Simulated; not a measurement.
# Br vacancy in Li₆MgBr₈: how the atoms around it move

A Br vacancy in Li₆MgBr₈, a crystal with space group Fm3̄m: charge state +1, in a supercell of 59 atoms. The atoms were relaxed with PBEsol.

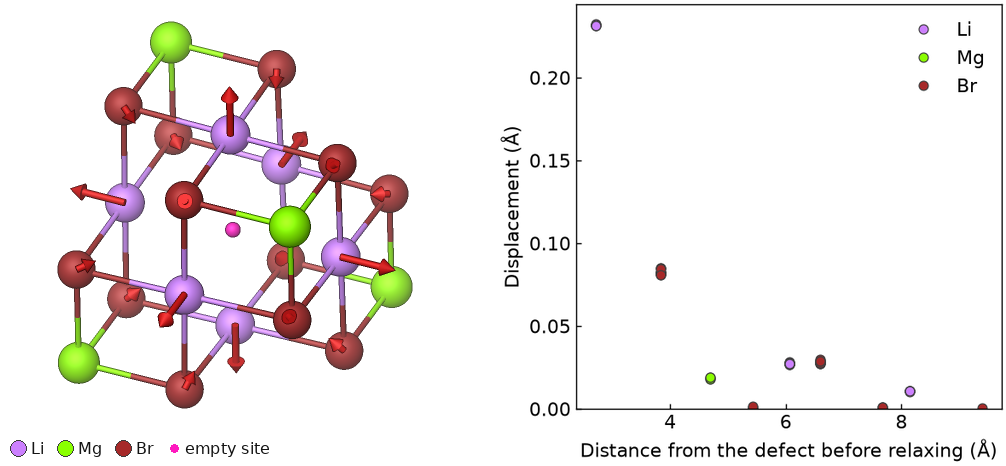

Left: the surroundings of the defect before relaxing, with arrows 6 times as long as the displacements. Right: how far each atom moves.

The nearest neighbours of the empty site are six Li. Their distance from it grows from 2.71 to 2.94 Å on average. The largest displacement is 0.23 Å; beyond 5.4 Å, half the shortest distance between a defect and its periodic image, no atom moves by more than 0.03 Å.

Measured cost: 40 s on 4 threads of Arm Neoverse V2, shared host (relaxation of atoms, PBEsol, Li24Mg4Br31, 59 atoms, charge +1, k-mesh 1×1×1, cutoff 420 eV).
